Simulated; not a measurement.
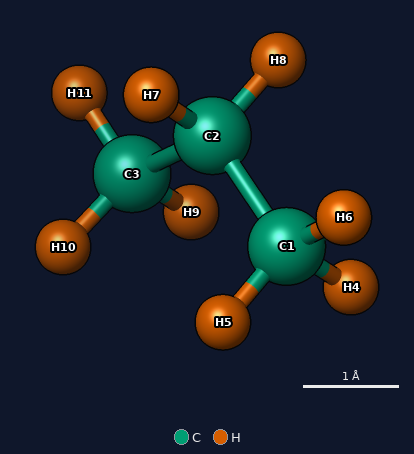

*The structure (ball-and-stick view, seen at a tilt; atoms are numbered from 1 in the order of the input).*

Run report: C3H8, single-point calculation

- system: C3H8
- method: RKS wB97M-V/def2-TZVPP

The geometry comes from this level: PBE0-D4/def2-TZVP.

## Log
```
Functional definition: wB97M-V
  name "wB97M-V"
  cite "Mardirossian & Head-Gordon, J. Chem. Phys. 144, 214110 (2016) doi:10.1063/1.4952647"
  cite "Becke, J. Chem. Phys. 107, 8554 (1997) doi:10.1063/1.475007"
  cite "Vydrov & Van Voorhis, J. Chem. Phys. 133, 244103 (2010) doi:10.1063/1.3521275"
  # Of w^i u^j: cxij and so on, Table III.
  parameter omega = 0.3/bohr
  parameter cx = 0.15
  parameter cx01 = 1.007
  parameter cx10 = 0.259
  parameter css00 = 0.443
  parameter css04 = -1.437
  parameter css10 = -4.535
  parameter css20 = -3.390
  parameter css43 = 4.278
  parameter cos00 = 1.000
  parameter cos10 = 1.358
  parameter cos20 = 2.924
  parameter cos21 = -8.812
  parameter cos60 = -1.390
  parameter cos61 = 9.142
  parameter b = 6.0
  parameter c = 0.01
  gx(w, u) = 1 - cx + cx01*u + cx10*w
  gss(w, u) = css00 + css04*u^4 + css10*w + css20*w^2 + css43*w^4*u^3
  gos(w, u) = cos00 + cos10*w + (cos20 + cos21*u)*w^2 + (cos60 + cos61*u)*w^6
  exchange = spin_sum(e_x_unif_sr(omega)*gx(b97_w, b97_u_x)) + cx*exact_x_sr(omega) + exact_x_lr(omega)
  correlation = spin_sum(e_c_pw_mod_same_spin*gss(b97_w, b97_u_same))
      + integral(e_c_pw_mod_opposite_spin*gos(b97_w_opposite, b97_u_opposite)) + vv10(b, c)
1012 factors; their error is unknown
285 factors; integrals over basis functions are off by at most 1.0e-5 eV
mean field evaluation 1: about -3236.0272 eV, gradient 4.6e1 eV
mean field evaluation 2: about -3238.0355 eV, gradient 3.5e1 eV
mean field evaluation 4: about -3240.8781 eV, gradient 8.0e-1 eV
mean field evaluation 8: about -3240.8667 eV, gradient 6.0e-1 eV
mean field -3240.86711698 eV, -119.0996698105 hartree, gradient 2.1e-5 eV, S^2 0.000000; 0 other end points of the search recorded, 0 dependent functions left out
reference -3240.86716227 eV, -119.0996714749 hartree; 13, 13 occupied and 192, 192 virtual orbitals, 1012 factors
Total energy: -3240.86716227 eV, -119.0996714749 hartree
```

The run was set up as follows.

## The input
```yaml
crystal:
  periodic: [false, false, false]
  atoms:
    - {symbol: C, position_ang: [-0.940009, 1.040488, -0.614317]}
    - {symbol: C, position_ang: [-0.281594, 0.122239, 0.401207]}
    - {symbol: C, position_ang: [0.682824, -0.861945, -0.238528]}
    - {symbol: H, position_ang: [-1.506631, 0.466904, -1.353584]}
    - {symbol: H, position_ang: [-0.192572, 1.626102, -1.157431]}
    - {symbol: H, position_ang: [-1.629395, 1.741341, -0.137794]}
    - {symbol: H, position_ang: [0.250352, 0.723212, 1.146504]}
    - {symbol: H, position_ang: [-1.053023, -0.427125, 0.951386]}
    - {symbol: H, position_ang: [0.170319, -1.497888, -0.966192]}
    - {symbol: H, position_ang: [1.484335, -0.338943, -0.768266]}
    - {symbol: H, position_ang: [1.146338, -1.514468, 0.505038]}
basis:
  gaussian: {orbitals: def2-TZVPP}
hamiltonian: {xc: {name: wB97M-V}}
```

Run as:
```bash
dft run in.yaml --threads 2 --pin off --events-out ev --progress --plain --max-ram 4352MiB
```

## Key numbers

- outcome: converged
- total energy: −3240.8672 eV
- SCF solution under orbital rotations: stable
- hardware: 2 threads of Arm Neoverse V2, 23 GiB of memory available, shared host
- wall time: 7 s (CPU time 13 s)
- peak memory: 0.38 GiB
